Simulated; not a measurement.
# V_Zn (0) in a 40-atom cell of KZnF3 (Pm-3m)

How does the lattice of KZnF3 (Pm-3m) respond to V_Zn at charge 0, and which states lie at the filling edge? The model is a cell of 40 host atoms with 1 Zn taken out.

Calculated with an electronic-structure code; plane-wave PAW DFT, PBEsol; relaxation and single points of a defect supercell.

**1. The starting structure**

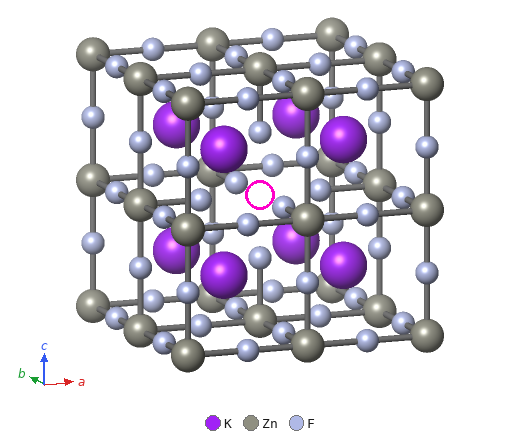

The starting structure, seen slightly off an axis (potassium purple, zinc grey, fluorine light blue). A ring marks the centre wherever it is empty. Some periodic images of atoms are drawn too.

The cell holds 39 atoms: 8 K, 7 Zn and 24 F. Its edges and angles: a = 8.104 Å, b = 8.104 Å, c = 8.104 Å, α = 90.0°, β = 90.0°, γ = 90.0°. It derives from KZnF3 (space group Pm-3m). Nearest the centre at fractional (0.750, 0.250, 0.250): F22 at 2.03 Å, F29 at 2.03 Å, F23 at 2.03 Å, F24 at 2.03 Å, F33 at 2.03 Å, F3 at 2.03 Å, K30 at 3.51 Å, K21 at 3.51 Å.

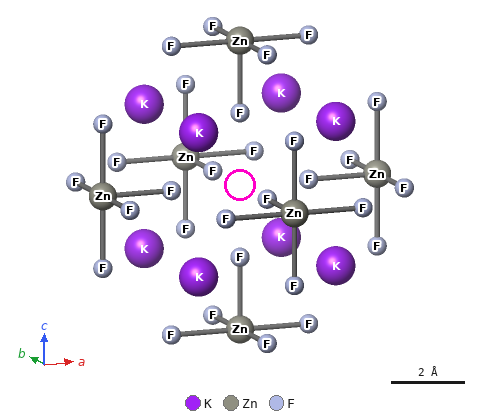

The atoms within 5 Å of the centre. A ring marks the centre wherever it is empty.

The host's dielectric constants go in as inputs: 2.43 for the electrons alone, 9.94 with the ions, computed on the host (DFPT, PBEsol).

The cell's shortest repeat is 8.1 Å.

**2. Geometry, PBEsol**

Random displacements of about 0.03 Å break the site symmetry at the start, so that the relaxation can reach a distorted minimum if there is one. Forces are taken at one point at (¼, ¼, ¼).

A first try with fixed occupations did not converge (100 cycles in all, 28 s). This run has a Fermi–Dirac width of 0.01 eV.

Contents of q0.relax_smeared/input.yaml:

```yaml
crystal:
  lattice:
    - [8.10382899, 0.0, 0.0]
    - [0.0, 8.10382899, 0.0]
    - [0.0, 0.0, 8.10382899]
  atoms:
    - { symbol: K, position: [0.0, 0.0, 0.0] }
    - { symbol: Zn, position: [0.25, 0.25, 0.25] }
    - { symbol: F, position: [0.0, 0.25, 0.25] }
    - { symbol: F, position: [0.25, 0.0, 0.25] }
    - { symbol: F, position: [0.25, 0.25, 0.0] }
    - { symbol: K, position: [0.0, 0.0, 0.5] }
    - { symbol: Zn, position: [0.25, 0.25, 0.75] }
    - { symbol: F, position: [0.0, 0.25, 0.75] }
    - { symbol: F, position: [0.25, 0.0, 0.75] }
    - { symbol: F, position: [0.25, 0.25, 0.5] }
    - { symbol: K, position: [0.0, 0.5, 0.0] }
    - { symbol: Zn, position: [0.25, 0.75, 0.25] }
    - { symbol: F, position: [0.0, 0.75, 0.25] }
    - { symbol: F, position: [0.25, 0.5, 0.25] }
    - { symbol: F, position: [0.25, 0.75, 0.0] }
    - { symbol: K, position: [0.0, 0.5, 0.5] }
    - { symbol: Zn, position: [0.25, 0.75, 0.75] }
    - { symbol: F, position: [0.0, 0.75, 0.75] }
    - { symbol: F, position: [0.25, 0.5, 0.75] }
    - { symbol: F, position: [0.25, 0.75, 0.5] }
    - { symbol: K, position: [0.5, 0.0, 0.0] }
    - { symbol: F, position: [0.5, 0.25, 0.25] }
    - { symbol: F, position: [0.75, 0.0, 0.25] }
    - { symbol: F, position: [0.75, 0.25, 0.0] }
    - { symbol: K, position: [0.5, 0.0, 0.5] }
    - { symbol: Zn, position: [0.75, 0.25, 0.75] }
    - { symbol: F, position: [0.5, 0.25, 0.75] }
    - { symbol: F, position: [0.75, 0.0, 0.75] }
    - { symbol: F, position: [0.75, 0.25, 0.5] }
    - { symbol: K, position: [0.5, 0.5, 0.0] }
    - { symbol: Zn, position: [0.75, 0.75, 0.25] }
    - { symbol: F, position: [0.5, 0.75, 0.25] }
    - { symbol: F, position: [0.75, 0.5, 0.25] }
    - { symbol: F, position: [0.75, 0.75, 0.0] }
    - { symbol: K, position: [0.5, 0.5, 0.5] }
    - { symbol: Zn, position: [0.75, 0.75, 0.75] }
    - { symbol: F, position: [0.5, 0.75, 0.75] }
    - { symbol: F, position: [0.75, 0.5, 0.75] }
    - { symbol: F, position: [0.75, 0.75, 0.5] }
  host:
    repeats: [2, 2, 2]
    atoms:
      - { symbol: K, position: [0.0, 0.0, 0.0] }
      - { symbol: Zn, position: [0.5, 0.5, 0.5] }
      - { symbol: F, position: [0.0, 0.5, 0.5] }
      - { symbol: F, position: [0.5, 0.0, 0.5] }
      - { symbol: F, position: [0.5, 0.5, 0.0] }
basis:
  ecutwfc: 420
  xc_grid: 2
hamiltonian:
  xc: pbesol
kpoints:
  mp_grid: { grid: [1, 1, 1], shift: [0.25, 0.25, 0.25] }
scf:
  occupations: { method: fermi_dirac, width: 0.01 }
  max_iter: 100
output:
  forces: true
  charged_corrections:
    epsilon: 2.43
    static_epsilon: 9.94
    defect_position: [0.75, 0.25, 0.25]
relax:
  f_tol: 0.03
  max_steps: 80
  random_displacement: { amplitude: 0.03, seed: 3603 }
checkpoint:
  write: "../q0.relax_smeared.run"
  compress: false
  write_wavefunctions: true
  write_every: 100000
```

On the command line:

```console
$ dft run input.yaml --threads 4 --pin off --max-ram 6594MiB --backend cpu --events-out ev --progress --plain --runs-dir out
```

Numbers of over 12 decimals in the logs are rounded to 6 here.

Log:

```text
[... repeated set-up lines and file paths are left out, and long positions are rounded to six places ...]
Engine: dft, aarch64-unknown-linux-gnu
Pseudopotentials: kind: paw
Pseudopotential: K, paw, valence charge 9, recommended cutoff 420 eV (normal), K.paw
Pseudopotential: Zn, paw, valence charge 12, recommended cutoff 420 eV (normal), Zn.paw
Pseudopotential: F, paw, valence charge 7, recommended cutoff 420 eV (normal), F.paw
Functional definition: PBEsol
  exchange = pbesol_x
  correlation = pbesol_c
Crystal: 39 atoms, lattice volume = 532.195 Å³
Basis set: ecut = 420 eV, 10395 PW (Γ), exchange–correlation on 120×120×120 points (8 copies of the dense FFT grid, shifted against one another)
Bands: 201, of which v1, the nominal top of the filled ones, is band 162 counted from 1 (161 counted from 0)
Symmetry: 1 space group operations
k-points: 1
Non-local potential: K, projectors of the file, l = 0: 3, l = 1: 2, l = 2: 2
Non-local potential: Zn, projectors of the file, l = 0: 2, l = 1: 2, l = 2: 3, l = 3: 1
Non-local potential: F, projectors of the file, l = 0: 2, l = 1: 2, l = 2: 1
PAW form: soft (Blöchl's): semilocal exchange-correlation on the pseudo side does not see the compensation charge
PAW frozen core: K, regenerated for the run's functional, and the local potential with it (the file was generated under x = pbe(κ = 0.804, μ = 0.219515), c = pbe(β = 0.066725))
PAW frozen core: Zn, regenerated for the run's functional, and the local potential with it (the file was generated under x = pbe(κ = 0.804, μ = 0.219515), c = pbe(β = 0.066725))
PAW frozen core: F, regenerated for the run's functional, and the local potential with it (the file was generated under x = pbe(κ = 0.804, μ = 0.219515), c = pbe(β = 0.066725))
PAW one-centre angular grid: K, 110 points (default); XC on 64 Gauss nodes
PAW one-centre angular grid: Zn, 590 points (default); XC on 64 Gauss nodes
PAW one-centre angular grid: F, 110 points (default); XC on 64 Gauss nodes
Initial density: superposition of atomic densities (neutral atoms: chi_scale 0, normalization atom), corrected by the library's trained network
Initial wavefunctions: pseudopotential atomic-orbital guess
Functional: x = pbesol(κ = 0.804, μ = 0.123457), c = pbesol(β = 0.046)
SCF iter   1: F=—  HF=-54332.714016 eV  |F-HF|=—  |Δ(HF+E_count)|=         —  Δρ=2.64e-2  dr2=3.03e0  ethr=1.77e-3  ⟨swp⟩=6.0  Hψ=855  notcnv=0  defer=12
preconditioner: auto → LDOS  [insulator: Δε(μ)=0.045 eV  Ē_g=16.986 eV  σ=0.010 eV  W_gap=0.81  n_scr=146 (ndim 8)  ℏωp=29.0 eV  f_vac=0.057  D(μ)=34.02/eV (n_scr^D=364)  ε∞_Penn≈3.9  β→1.0]
SCF iter   2: F=—  HF=-54332.549206 eV  |F-HF|=—  |Δ(HF+E_count)|=   1.65e-1  Δρ=2.34e-2  dr2=1.75e0  ethr=9.36e-4  ⟨swp⟩=2.0  Hψ=389  notcnv=0  defer=31
SCF iter   3: F=—  HF=-54332.315521 eV  |F-HF|=—  |Δ(HF+E_count)|=   2.34e-1  Δρ=1.07e-2  dr2=6.56e-1  ethr=5.41e-4  ⟨swp⟩=2.0  Hψ=284  notcnv=0  defer=31
SCF iter   4: F=—  HF=-54332.299617 eV  |F-HF|=—  |Δ(HF+E_count)|=   1.59e-2  Δρ=8.33e-3  dr2=3.74e-1  ethr=2.02e-4  ⟨swp⟩=1.0  Hψ=232  notcnv=0  defer=31
SCF iter   5: F=—  HF=-54332.281852 eV  |F-HF|=—  |Δ(HF+E_count)|=   1.78e-2  Δρ=7.05e-3  dr2=2.73e-1  ethr=1.15e-4  ⟨swp⟩=2.0  Hψ=177  notcnv=0  defer=31
SCF iter   6: F=—  HF=-54332.267954 eV  |F-HF|=—  |Δ(HF+E_count)|=   1.39e-2  Δρ=7.04e-3  dr2=2.44e-1  ethr=8.42e-5  ⟨swp⟩=2.0  Hψ=177  notcnv=0  defer=31
SCF iter   7: F=—  HF=-54332.243378 eV  |F-HF|=—  |Δ(HF+E_count)|=   2.46e-2  Δρ=5.13e-3  dr2=1.37e-1  ethr=7.53e-5  ⟨swp⟩=2.0  Hψ=177  notcnv=0  defer=31
SCF iter   8: F=—  HF=-54332.231551 eV  |F-HF|=—  |Δ(HF+E_count)|=   1.18e-2  Δρ=4.87e-3  dr2=1.24e-1  ethr=4.24e-5  ⟨swp⟩=2.0  Hψ=239  notcnv=0  defer=31
SCF iter   9: F=—  HF=-54332.227863 eV  |F-HF|=—  |Δ(HF+E_count)|=   3.69e-3  Δρ=2.48e-3  dr2=2.53e-2  ethr=3.82e-5  ⟨swp⟩=2.0  Hψ=177  notcnv=0  defer=31
SCF iter  10: F=—  HF=-54332.225832 eV  |F-HF|=—  |Δ(HF+E_count)|=   2.03e-3  Δρ=2.12e-3  dr2=2.24e-2  ethr=7.81e-6  ⟨swp⟩=2.0  Hψ=275  notcnv=0  defer=31
SCF iter  11: F=—  HF=-54332.225374 eV  |F-HF|=—  |Δ(HF+E_count)|=   4.59e-4  Δρ=1.73e-3  dr2=1.39e-2  ethr=6.92e-6  ⟨swp⟩=2.0  Hψ=171  notcnv=0  defer=31
SCF iter  12: F=—  HF=-54332.224823 eV  |F-HF|=—  |Δ(HF+E_count)|=   5.50e-4  Δρ=1.61e-3  dr2=1.15e-2  ethr=4.28e-6  ⟨swp⟩=2.0  Hψ=171  notcnv=0  defer=31
SCF iter  13: F=—  HF=-54332.223700 eV  |F-HF|=—  |Δ(HF+E_count)|=   1.12e-3  Δρ=1.28e-3  dr2=8.70e-3  ethr=3.56e-6  ⟨swp⟩=2.0  Hψ=252  notcnv=0  defer=31
SCF iter  14: F=—  HF=-54332.223984 eV  |F-HF|=—  |Δ(HF+E_count)|=   2.84e-4  Δρ=1.10e-3  dr2=5.99e-3  ethr=2.69e-6  ⟨swp⟩=1.0  Hψ=170  notcnv=0  defer=31
SCF iter  15: F=—  HF=-54332.223807 eV  |F-HF|=—  |Δ(HF+E_count)|=   1.78e-4  Δρ=9.57e-4  dr2=4.87e-3  ethr=1.85e-6  ⟨swp⟩=1.0  Hψ=170  notcnv=0  defer=31
SCF iter  16: F=—  HF=-54332.223488 eV  |F-HF|=—  |Δ(HF+E_count)|=   3.18e-4  Δρ=7.48e-4  dr2=3.32e-3  ethr=1.50e-6  ⟨swp⟩=1.0  Hψ=170  notcnv=0  defer=31
SCF iter  17: F=—  HF=-54332.223392 eV  |F-HF|=—  |Δ(HF+E_count)|=   9.64e-5  Δρ=6.71e-4  dr2=2.56e-3  ethr=1.03e-6  ⟨swp⟩=1.0  Hψ=170  notcnv=0  defer=31
SCF iter  18: F=—  HF=-54332.223265 eV  |F-HF|=—  |Δ(HF+E_count)|=   1.27e-4  Δρ=5.38e-4  dr2=1.73e-3  ethr=7.89e-7  ⟨swp⟩=1.0  Hψ=232  notcnv=0  defer=31
SCF iter  19: F=—  HF=-54332.223130 eV  |F-HF|=—  |Δ(HF+E_count)|=   1.35e-4  Δρ=3.52e-4  dr2=6.73e-4  ethr=5.33e-7  ⟨swp⟩=1.0  Hψ=170  notcnv=0  defer=31
SCF iter  20: F=—  HF=-54332.223040 eV  |F-HF|=—  |Δ(HF+E_count)|=   8.96e-5  Δρ=1.74e-4  dr2=1.37e-4  ethr=2.08e-7  ⟨swp⟩=2.0  Hψ=271  notcnv=0  defer=31
SCF iter  21: F=—  HF=-54332.223033 eV  |F-HF|=—  |Δ(HF+E_count)|=   6.95e-6  Δρ=1.07e-4  dr2=5.50e-5  ethr=4.22e-8  ⟨swp⟩=2.0  Hψ=267  notcnv=0  defer=31
SCF iter  22: F=-54332.223015 eV  HF=-54332.223031 eV  |F-HF|=1.61e-5  |Δ(HF+E_count)|=   2.29e-6  Δρ=6.56e-5  dr2=2.06e-5  ethr=6.94e-9  ⟨swp⟩=2.0  Hψ=537  notcnv=0
SCF 1 converged in 22 iterations: F = -54332.223015 eV  dr2 = 2.06e-5
  greatest PAW one-centre occupation: 0.994 electrons in one spin orbital (limit 2), on the Zn atom at site 30 (counted from 0), in its partial waves of l = 2
relax step   1: F+E_penalty+E_count = -54332.22301489 eV  Δ(F+E_penalty+E_count) = +0.000e0 eV  max|allowed force component| = 1.680e0 eV/Å  Δτ_max = 0.0000 Å  (22 SCF iters, dr2 threshold 2.25e-5 eV, accepted)
[... the SCF cycles and remarks between the steps are left out from here to the last step ...]
relax step   2: F+E_penalty+E_count = -54333.22505982 eV  Δ(F+E_penalty+E_count) = -1.002e0 eV  max|allowed force component| = 1.079e0 eV/Å  Δτ_max = 0.1950 Å  (28 SCF iters, dr2 threshold 1.00e-4 eV, accepted)
[...]
SCF iter   2: F=—  HF=-54333.623260 eV  |F-HF|=—  |Δ(HF+E_count)|=   2.20e-4  Δρ=1.60e-5  dr2=8.81e-7  ethr=2.36e-10  ⟨swp⟩=2.0  Hψ=325  notcnv=0  defer=31
SCF iter   3: F=—  HF=-54333.623260 eV  |F-HF|=—  |Δ(HF+E_count)|=   6.27e-8  Δρ=1.21e-5  dr2=6.02e-7  ethr=2.36e-10  ⟨swp⟩=2.0  Hψ=172  notcnv=0  defer=31
SCF iter   4: F=—  HF=-54333.623260 eV  |F-HF|=—  |Δ(HF+E_count)|=   2.74e-8  Δρ=1.24e-5  dr2=6.63e-7  ethr=1.86e-10  ⟨swp⟩=1.0  Hψ=170  notcnv=0  defer=31
SCF iter   5: F=—  HF=-54333.623260 eV  |F-HF|=—  |Δ(HF+E_count)|=   6.22e-8  Δρ=1.02e-5  dr2=4.54e-7  ethr=1.86e-10  ⟨swp⟩=1.0  Hψ=170  notcnv=0  defer=31
SCF iter   6: F=—  HF=-54333.623260 eV  |F-HF|=—  |Δ(HF+E_count)|=   2.42e-8  Δρ=8.74e-6  dr2=2.93e-7  ethr=1.40e-10  ⟨swp⟩=1.0  Hψ=170  notcnv=0  defer=31
SCF iter   7: F=—  HF=-54333.623260 eV  |F-HF|=—  |Δ(HF+E_count)|=   3.16e-8  Δρ=7.22e-6  dr2=1.78e-7  ethr=9.06e-11  ⟨swp⟩=1.0  Hψ=170  notcnv=0  defer=31
SCF iter   8: F=—  HF=-54333.623260 eV  |F-HF|=—  |Δ(HF+E_count)|=   6.59e-9  Δρ=5.76e-6  dr2=1.81e-7  ethr=5.51e-11  ⟨swp⟩=2.0  Hψ=277  notcnv=0  defer=31
SCF iter   9: F=—  HF=-54333.623260 eV  |F-HF|=—  |Δ(HF+E_count)|=   1.74e-9  Δρ=4.92e-6  dr2=1.25e-7  ethr=5.51e-11  ⟨swp⟩=1.0  Hψ=170  notcnv=0  defer=31
SCF iter  10: F=-54333.623260 eV  HF=-54333.623260 eV  |F-HF|=6.08e-8  |Δ(HF+E_count)|=   9.39e-9  Δρ=3.72e-6  dr2=6.18e-8  ethr=3.09e-11  ⟨swp⟩=3.0  Hψ=507  notcnv=0
SCF 5 converged in 10 iterations: F = -54333.623260 eV  dr2 = 6.18e-8
relax step   5: F+E_penalty+E_count = -54333.62326012 eV  Δ(F+E_penalty+E_count) = -4.203e-7 eV  max|allowed force component| = 2.236e-2 eV/Å  Δτ_max = 0.0000 Å  (10 SCF iters, accepted)
NSCF: frozen V_eff on 1 k-points
the band table was solved once a step of the walk had ended and its energy, with any forces and stress, was formed, with the checks that follow a solve (870 applications of the Hamiltonian). They found nothing against the state; [...]
SCF converged after 10 iterations
Free energy (F): -54333.623260 eV
Harris-Foulkes:  -54333.623260 eV  (|F-HF|=6.08e-8)
Internal energy: -54333.595534 eV  (E = F + TS)
E sigma→0 (E₀):  -54333.609397 eV
Entropy (-TS):   -0.027726 eV (-0.711 meV/atom)
Fermi energy:    3.147468 eV
--- Per-component energies (eV) ---
  E_band       = -1441.253671
  E_kinetic    = 7890.595666
  E_local      = -31752.430987  (includes V_loc(G=0)·N_el)
  E_nonlocal   = 6228.758634
  E_hartree    = 12466.385726
  E_xc         = -3898.299324
  E_vxc        = -4103.802608  (∫ρ·V_xc dr)
  E_paw        = -23308.214675  (= ΣΔE_a)
  E_vpaw       = -4637.176485  (= ΣTr[D̂ρ^β])
  E_aug_tail   = 0.045714  (compensation charges beyond the density's cutoff)
  E_ewald      = -21967.899478
  E_core_change = 7.463189  (= ΣΔE_core)
  E_smearing   = -0.027726  (= −TS)
  E_closure    = -0.000000  (closes the sum)
  Σ components = -54333.623260   (vs F -54333.623260, Δ=0.00e0)
--- Forces (eV/Å), atoms counted from 1 ---
  atom   1  K      0.00281339    -0.00284900    -0.00173357
  atom   2  Zn     0.00084811    -0.00043803    -0.00230022
  atom   3  F     -0.00148132     0.01072221     0.00718156
  atom   4  F      0.00348133    -0.00563512     0.01261959
  atom   5  F      0.00350077     0.01016737    -0.00482558
  atom   6  K      0.00198372    -0.00458162     0.00026512
  atom   7  Zn    -0.00011237    -0.00040278    -0.00046665
  atom   8  F      0.00475392    -0.00797106    -0.00333507
  atom   9  F     -0.00358013     0.02236182    -0.00280949
  atom  10  F     -0.00471098    -0.01013599     0.00665132
  atom  11  K      0.00424609     0.00355666    -0.00235344
  atom  12  Zn     0.00083527     0.00278117     0.00173604
  atom  13  F      0.00438464    -0.00446763    -0.00537047
  atom  14  F     -0.00391478     0.00443642    -0.01328828
  atom  15  F     -0.00294087    -0.00113345     0.02133164
  atom  16  K     -0.00023363     0.00129958    -0.00049733
  atom  17  Zn    -0.00169825    -0.00060043     0.00037311
  atom  18  F     -0.02151218     0.00244271     0.00166994
  atom  19  F      0.00287756    -0.02027112     0.00108381
  atom  20  F      0.00237241     0.00263314    -0.02110383
  atom  21  K      0.00063395    -0.00016324     0.00115015
  atom  22  F      0.00142568    -0.00940074    -0.00814391
  atom  23  F     -0.00858299     0.00378135    -0.01241812
  atom  24  F     -0.00940347    -0.01331393     0.00316143
  atom  25  K     -0.00314027    -0.00484695     0.00171206
  atom  26  Zn     0.00162915    -0.00096719     0.00144159
  atom  27  F     -0.00381709     0.00622062     0.00468180
  atom  28  F      0.00631921    -0.00439973     0.00397091
  atom  29  F      0.00427943     0.01030465    -0.00222723
  atom  30  K     -0.00227935     0.00290428    -0.00143743
  atom  31  Zn     0.00202388     0.00114821    -0.00078269
  atom  32  F     -0.00486147     0.00382354     0.00705852
  atom  33  F      0.00854085    -0.00241599     0.01251761
  atom  34  F      0.00588326     0.00453835    -0.00530595
  atom  35  K     -0.00276658     0.00270196     0.00224917
  atom  36  Zn     0.00189064     0.00157299    -0.00067303
  atom  37  F      0.02231521    -0.00207001    -0.00273675
  atom  38  F     -0.00690466     0.00571753    -0.00528317
  atom  39  F     -0.00509828    -0.00704932     0.00623439
  max |Σ_I F_I| component: 2.47e-6 eV/Å
--- Band table (eV) ---
  k-point 0: bands = ["-23.1379", "-23.1207", "-23.1203", "-23.1197", [... 193 left out ...] "14.7335", "14.7780", "14.7822", "14.8604"]
--- Relaxed structure (5 steps of the walk, 5 accepted, 0 SCFs on fresh bases) ---
  F+E_penalty+E_count = -54333.62326012 eV   max|allowed force component| = 2.236e-2 eV/Å
  atoms:
    - { symbol: K, position: [-0.011046, 0.010500, 0.010651] }
    - { symbol: Zn, position: [0.249573, 0.249924, 0.250262] }
    - { symbol: F, position: [0.021748, 0.250273, 0.250884] }
    - { symbol: F, position: [0.249556, -0.004066, 0.249369] }
    - { symbol: F, position: [0.249449, 0.251395, -0.003743] }
    - { symbol: K, position: [-0.010795, 0.010428, 0.489894] }
    - { symbol: Zn, position: [0.249604, 0.249971, 0.750243] }
    - { symbol: F, position: [0.003621, 0.249229, 0.750448] }
    - { symbol: F, position: [0.250230, -0.000636, 0.751715] }
    - { symbol: F, position: [0.249815, 0.248474, 0.504206] }
    - { symbol: K, position: [-0.010996, 0.489473, 0.010822] }
    - { symbol: Zn, position: [0.249523, 0.749906, 0.250176] }
    - { symbol: F, position: [0.003532, 0.750264, 0.249657] }
    - { symbol: F, position: [0.249568, 0.503914, 0.251127] }
    - { symbol: F, position: [0.249774, 0.748735, -0.000384] }
    - { symbol: K, position: [-0.010317, 0.489917, 0.490334] }
    - { symbol: Zn, position: [0.249576, 0.749951, 0.750204] }
    - { symbol: F, position: [0.000139, 0.750015, 0.749863] }
    - { symbol: F, position: [0.249002, 0.500525, 0.748849] }
    - { symbol: F, position: [0.249348, 0.750998, 0.500796] }
    - { symbol: K, position: [0.509477, 0.010021, 0.010046] }
    - { symbol: F, position: [0.477407, 0.249549, 0.249627] }
    - { symbol: F, position: [0.748896, -0.022225, 0.249835] }
    - { symbol: F, position: [0.748965, 0.249744, -0.022021] }
    - { symbol: K, position: [0.510113, 0.010579, 0.489635] }
    - { symbol: Zn, position: [0.749601, 0.250044, 0.750161] }
    - { symbol: F, position: [0.495609, 0.250830, 0.749852] }
    - { symbol: F, position: [0.749907, -0.003971, 0.750126] }
    - { symbol: F, position: [0.750473, 0.250448, 0.522347] }
    - { symbol: K, position: [0.509935, 0.489574, 0.010607] }
    - { symbol: Zn, position: [0.749501, 0.749969, 0.250228] }
    - { symbol: F, position: [0.495531, 0.749659, 0.250644] }
    - { symbol: F, position: [0.750180, 0.522160, 0.250608] }
    - { symbol: F, position: [0.750216, 0.749854, -0.003769] }
    - { symbol: K, position: [0.510149, 0.489479, 0.489757] }
    - { symbol: Zn, position: [0.749530, 0.749995, 0.750224] }
    - { symbol: F, position: [0.498969, 0.749931, 0.750614] }
    - { symbol: F, position: [0.749249, 0.504006, 0.750325] }
    - { symbol: F, position: [0.748800, 0.750269, 0.504198] }
```

Elapsed: 55 s, on 4 threads of Arm Neoverse V1, shared host; peak memory 0.95 GiB.

(Continued in part 2 of 2.)

[Logs are printed without paths, hosts, clocks, repeated set-up lines and the standing remarks that a program may print on its own settings, such as how far it seeks lower states.]

[Hosts, paths, dates, database ids (printed as entryN), source tags and the programs' standing remarks are cut or masked in the printed files.]

[A defect's name tells the site on which it was built; relaxed atoms can leave that site.]

[For some hosts the program warned that the k-mesh of the response run may be too coarse for force constants and the static dielectric constant; such warnings are not shown here.]
